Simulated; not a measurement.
**Li-Nb mixtures: scan of ordered alloys across composition, by script**

A script is to give a scan of ordered alloys across composition; the system is Li-Nb mixtures.

Program: an electronic-structure code through its Python package. Level of theory: DFT LDA, plane waves, PAW. These are calculated values, not measurements.

**Experimental background.**

In body-centred cubic niobium, a metal bound largely by its 4d electrons, each atom has eight nearest neighbours and six more one cell edge away. X-ray diffraction on annealed rolled foil gives that edge as a = 3.301 Å [3]. EXAFS on an 8 µm foil treated in vacuum at 900 °C puts the two shells at 2.850 ± 0.005 and 3.289 ± 0.007 Å [1]. The second distance is 0.012 Å below the diffraction edge; vibration across the bond would lengthen an EXAFS distance, so it does not explain the difference. A static lattice should be smaller than one at room temperature, by roughly 0.005 Å from thermal expansion and a little more from zero-point motion.

The metallic Nb 3d₅/₂ level lies at 202.5 eV at 473 K, fitted as a weak component beneath native oxide [2].

The superconducting transition was measured here on films. Resistance gives 7.5 K for a sputtered layer on NbP, against a quoted bulk value of 9.3 K [4], and 8.36 ± 0.03 K for a film on sapphire with the radiation shield closed, or 8.00 K with it open [5]; the sensor sat near the sample and not on the film, so these two readings differ through thermometry rather than through the film itself. The quality factor of a niobium-coated microwave cavity indicates 9 K [6]. Disorder and dissolved oxygen, which both lower the transition temperature, may contribute to the film values below that of the bulk.

Sources

[1] "High-temperature treatments of niobium under high vacuum, dilute air- and nitro­gen-atmospheres as investigated by in situ X-ray absorption spectroscopy" (2021, doi:10.1107/S1600577520013557)
[2] "Selective thermal evolution of native oxide layer in Nb and Nb3Sn-coated SRF grade Nb: An in-situ angular XPS study" (2023, arXiv:2304.06112)
[3] "Mössbauer and X-ray Studies of Radiation-Induced Processes in Nb–Zr Alloys Implanted with 57Fe Ions" (2023, doi:10.3390/ma16103813)
[4] "Conductance spectra of (Nb, Pb, In)/NbP -- superconductor/Weyl semimetal junctions" (2019, arXiv:1908.07359)
[5] "Combined Raman spectroscopy and electrical transport measurements in ultra-high vacuum down to 3.7 K" (2024, arXiv:2410.03271)
[6] "Development and characterization of Nb3Sn/Al2O3 superconducting multilayers for particle accelerators" (2021, doi:10.1038/s41598-021-87119-9)

The values used for the comparison:

“On the preparation and electronic properties of clean superconducting Nb(110) surfaces”, 2019, arxiv:1906.07796 quotes, for a bulk crystal of Nb: lattice constant a 3.296 Å.

The results are compared with them further down.

## 1. The structure

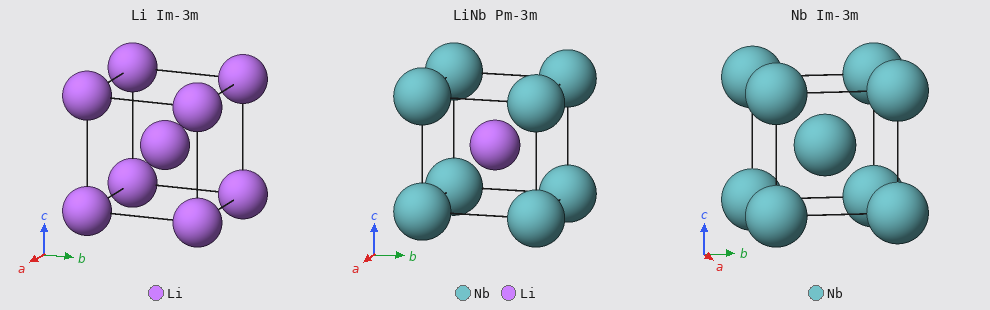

The starting structures, one conventional cell each, each at its own scale.

No structure file is read: the coordinates are typed or built in the script.

## 2. The code

File run_alloy.py:

```python
"""Ordered Li-Nb cells across composition, after relaxing cells and atoms."""

from collections import Counter
from dataclasses import dataclass
import csv
import warnings

import dft as az
import numpy as np


@dataclass(frozen=True)
class RunConfig:
    xc: str = "LDA"
    scf_tol: float = 1e-09
    ecut: int = 460
    k_spacing: float = 0.26
    occupations: str = "fermi_dirac"
    width_ev: float = 0.05


cfg = RunConfig()


def bcc(a_site, a):
    return (
        az.Lattice.bcc(a)
        .space_group(229)
        .atom(a_site, (0, 0, 0))
        .primitive()
    )

A_FIRST, A_LAST = 3.51, 3.33


def run_phase(name, crystal):
    calc = crystal.calculation()
    calc = calc.functional(cfg.xc).scf(tolerance=cfg.scf_tol)
    calc = calc.initial_density(normalization="cell")
    calc = calc.basis(cfg.ecut).kpoints(spacing=cfg.k_spacing)
    calc = calc.occupations(cfg.occupations, width=cfg.width_ev)
    calc = calc.band_table()
    calc = calc.relax(force_tolerance=0.02, cell=True)
    return calc.run(threads=1, pin="off")


def volume_per_atom(outcome):
    return abs(np.linalg.det(outcome.lattice.cell_ang)) / len(outcome.lattice.sites)


def counts(outcome):
    return Counter(site.symbol for site in outcome.lattice.sites)


def main() -> None:
    warnings.simplefilter("ignore")

    # swap the mixed sites of the conventional cell one by one
    phases = {}
    for k in range(2 + 1):
        a = A_FIRST + (A_LAST - A_FIRST) * k / 2
        cell = bcc("Li", a).conventional().resolved()
        sites = [site.position for site in cell.sites if site.symbol == "Li"]
        for position in sites[:k]:
            cell = cell.substitution("Nb", at=position, replaces="Li")
        phases[f"Li{2 - k}Nb{k}"] = cell.resolved()

    done = {name: run_phase(name, crystal) for name, crystal in phases.items()}

    # x is the share of the second element on the mixed sites; both end members stand on this same lattice
    x = {name: counts(o)["Nb"] / (counts(o)["Li"] + counts(o)["Nb"]) for name, o in done.items()}
    first, last = min(x, key=x.get), max(x, key=x.get)
    energy = {name: o.report["energy_sigma0_ev"] / len(o.lattice.sites) for name, o in done.items()}
    volume = {name: volume_per_atom(o) for name, o in done.items()}
    rows = []
    for name in sorted(done, key=x.get):
        line = lambda table: (1 - x[name]) * table[first] + x[name] * table[last]
        rows.append((name, x[name], 1000 * (energy[name] - line(energy)), volume[name], 100 * (volume[name] / line(volume) - 1)))
    with open("alloy.csv", "w", newline="") as handle:
        writer = csv.writer(handle)
        writer.writerow(["cell", "x(Nb)", "E_mix (meV/atom)", "V (A^3/atom)", "excess V (%)"])
        writer.writerows([round(v, 4) if isinstance(v, float) else v for v in row] for row in rows)
    print(open("alloy.csv").read())


if __name__ == "__main__":
    main()
```

## 3. The calls as engine input

The package turns the script's settings into the engine's input (first run):

```yaml
crystal:
  lattice:
    - [3.51, 0.0, 0.0]
    - [2.1492551325036047e-16, 3.51, 0.0]
    - [2.1492551325036047e-16, 2.1492551325036047e-16, 3.51]
  atoms:
    - { symbol: Li, position: [0.0, 0.0, 0.0] }
    - { symbol: Li, position: [0.5, 0.5, 0.5] }
basis:
  ecutwfc: 460.0
kpoints:
  mp_grid:
    kspacing: 0.26
hamiltonian:
  xc: lda
scf:
  convergence:
    dr2_threshold: 1.0e-09
  occupations:
    method: fermi_dirac
    width: 0.05
  initial_density:
    normalization: cell
relax:
  f_tol: 0.02
  cell: {}
output:
  eigenvalues: true
```

## 4. Running it

The run is started by

```
$ python run_alloy.py
```

Output:

```text
cell,x(Nb),E_mix (meV/atom),V (A^3/atom),excess V (%)
Li2Nb0,0.0,0.0,19.1171,0.0
Li1Nb1,0.5,645.7398,14.2872,-21.1685
Li0Nb2,1.0,0.0,17.1304,0.0
```

It took 19 s on 1 thread of Arm Neoverse V1, shared host; peak memory 0.36 GiB.

## 5. What changed from run to run

The engine's inputs for the other runs:

Run 2, against run 1:

```diff
@@ -3,3 +3,3 @@
-    - [3.51, 0.0, 0.0]
-    - [2.1492551325036047e-16, 3.51, 0.0]
-    - [2.1492551325036047e-16, 2.1492551325036047e-16, 3.51]
+    - [3.42, 0.0, 0.0]
+    - [2.094146026541974e-16, 3.42, 0.0]
+    - [2.094146026541974e-16, 2.094146026541974e-16, 3.42]
@@ -7 +7 @@
-    - { symbol: Li, position: [0.0, 0.0, 0.0] }
+    - { symbol: Nb, position: [0.0, 0.0, 0.0] }
```

Run 3, against run 1:

```diff
@@ -3,3 +3,3 @@
-    - [3.51, 0.0, 0.0]
-    - [2.1492551325036047e-16, 3.51, 0.0]
-    - [2.1492551325036047e-16, 2.1492551325036047e-16, 3.51]
+    - [3.33, 0.0, 0.0]
+    - [2.0390369205803431e-16, 3.33, 0.0]
+    - [2.0390369205803431e-16, 2.0390369205803431e-16, 3.33]
@@ -7,2 +7,2 @@
-    - { symbol: Li, position: [0.0, 0.0, 0.0] }
-    - { symbol: Li, position: [0.5, 0.5, 0.5] }
+    - { symbol: Nb, position: [0.0, 0.0, 0.0] }
+    - { symbol: Nb, position: [0.5, 0.5, 0.5] }
```

## 6. What each run gave

The 3 runs, in the order started:

```csv
run,system,space group at the end,energy (eV/atom),from the elements (meV/atom),final volume (Å³/atom),pressure (GPa),SCF cycles in all,CPU time (s)
1,Li (2 atoms),Im-3m,-201.6301,0.0,19.12,-0.01,23,2.7
2,LiNb (2 atoms),Pm-3m,-2321.4710,645.7,14.29,0.00,39,7.3
3,Nb (2 atoms),Im-3m,-4442.6033,0.0,17.13,0.00,39,8
```

Energies are extrapolated to zero smearing width, as in the script. Totals carry meaning only in balanced differences at one level of theory.

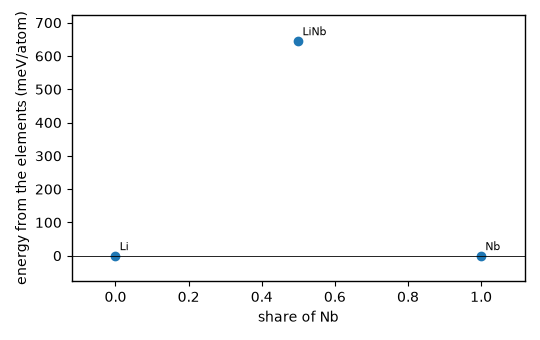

Energy from the elements against composition.

## 7. The relaxation of run 1, step by step

Step by step:

| step | energy from step 1 (eV/cell) | largest force component (eV/Å) | pressure (GPa) | volume (Å³) |
| --- | --- | --- | --- | --- |
| 1 | 0.0000 | 0.0000 | -1.50 | 43.24 |
| 2 | -0.0188 | 0.0000 | -0.86 | 40.74 |
| 3 | -0.0258 | 0.0000 | 0.16 | 37.80 |
| 4 | -0.0260 | 0.0000 | -0.01 | 38.23 |
| 5 | -0.0259 | 0.0000 | -0.01 | 38.23 |

Step 1 is the start. Step 5 repeats the geometry before it on a plane-wave basis chosen anew for that cell, so its energy need not be comparable with the rows above.

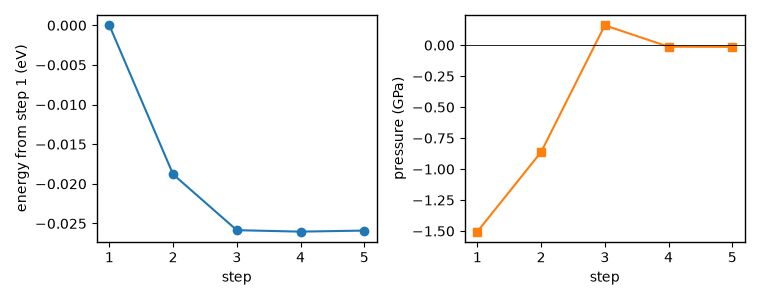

Energy and pressure along the relaxation.

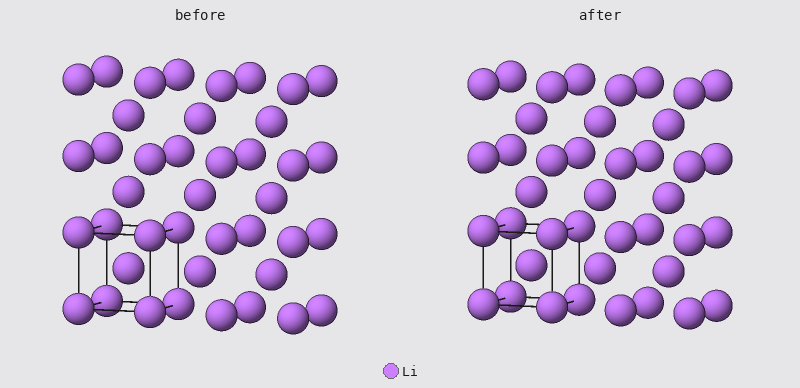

The structure before (left) and after (right) the relaxation, drawn at the same scale.

|  | before | after | change |
| --- | --- | --- | --- |
| a (Å) | 3.510 | 3.369 | -4.0 % |
| b (Å) | 3.510 | 3.369 | -4.0 % |
| c (Å) | 3.510 | 3.369 | -4.0 % |
| volume (Å³/atom) | 21.62 | 19.12 | -11.6 % |
| shortest distance (Å) | 3.040 | 2.918 | -4.0 % |
| space group (0.01 Å) | Im-3m | Im-3m | same |

The run keeps the 96 symmetry operations of the start, so it could not have lowered the symmetry.

## 8. The relaxation of run 3, step by step

The steps of the relaxation:

| step | energy from step 1 (eV/cell) | largest force component (eV/Å) | pressure (GPa) | volume (Å³) |
| --- | --- | --- | --- | --- |
| 1 | 0.0000 | 0.0000 | -12.76 | 36.93 |
| 2 | 0.0108 | 0.0000 | 16.98 | 31.78 |
| 3 | -0.1118 | 0.0000 | -1.53 | 34.53 |
| 4 | -0.1131 | 0.0000 | 0.19 | 34.23 |
| 5 | -0.1131 | 0.0000 | 0.00 | 34.26 |
| 6 | -0.1131 | 0.0000 | 0.00 | 34.26 |

Step 1 is the start. Step 6 repeats the geometry before it on a plane-wave basis chosen anew for that cell, so its energy need not be comparable with the rows above. Step 2 was tried and not accepted.

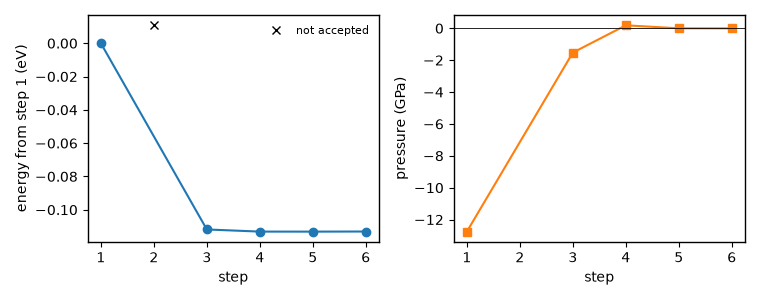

Energy and pressure along the relaxation.

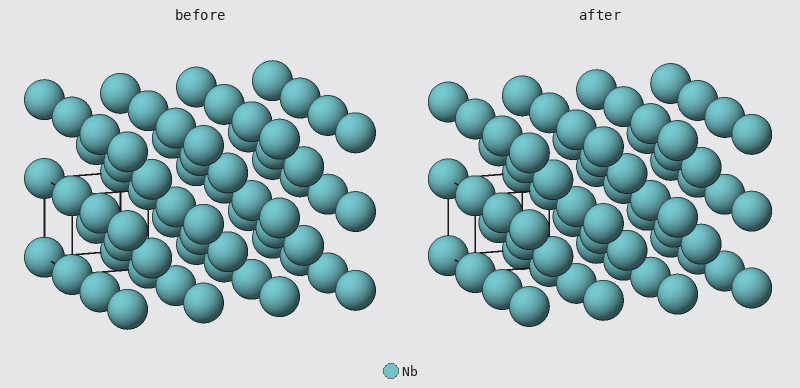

Before and after, at one scale.

|  | before | after | change |
| --- | --- | --- | --- |
| a (Å) | 3.330 | 3.248 | -2.5 % |
| b (Å) | 3.330 | 3.248 | -2.5 % |
| c (Å) | 3.330 | 3.248 | -2.5 % |
| volume (Å³/atom) | 18.46 | 17.13 | -7.2 % |
| shortest distance (Å) | 2.884 | 2.813 | -2.5 % |
| space group (0.01 Å) | Im-3m | Im-3m | same |

Forces and stress were held to the start's 96 operations: a distortion of lower symmetry was not tested.

## 9. Results

| quantity | value |
| --- | --- |
| runs compared | 3 |
| energy of LiNb (run 2) from the elements | 646 meV/atom |

Mixing energies: +646 meV an atom at x(Nb) = 0.50 (volume -21.2 % off the straight line). All are positive, so the end members on this lattice are favoured over these cells. In run 1, over 3 moves the cell shrank by 11.6 % in volume, and the space group stayed Im-3m. A measured lattice constant a of Nb is 3.296 Å (quoted in “On the preparation and electronic properties of clean superconducting Nb(110) surfaces”, 2019, arxiv:1906.07796); the calculated 3.248 Å misses it by -1.5 %. That is the cell relaxed with LDA, without thermal expansion or zero-point motion. In run 3, the volume shrank by 7.2 % over 3 moves, and the space group stayed Im-3m. Caveats:
- Spin is left out of this run.
- For the metals among these cells the mesh is coarse, so their volumes and pressures are rough.
- The program warned that this SCF threshold is loose for forces or stresses.
- These are small ordered cells, with both end members on the same lattice, which need not be their own; they aren't random solutions. Differences under about 40 meV an atom lie within the error of mesh and functional.
- The cells are prototypes set up for this calculation and needn't exist.
- The script silences warnings, which a real study should read.
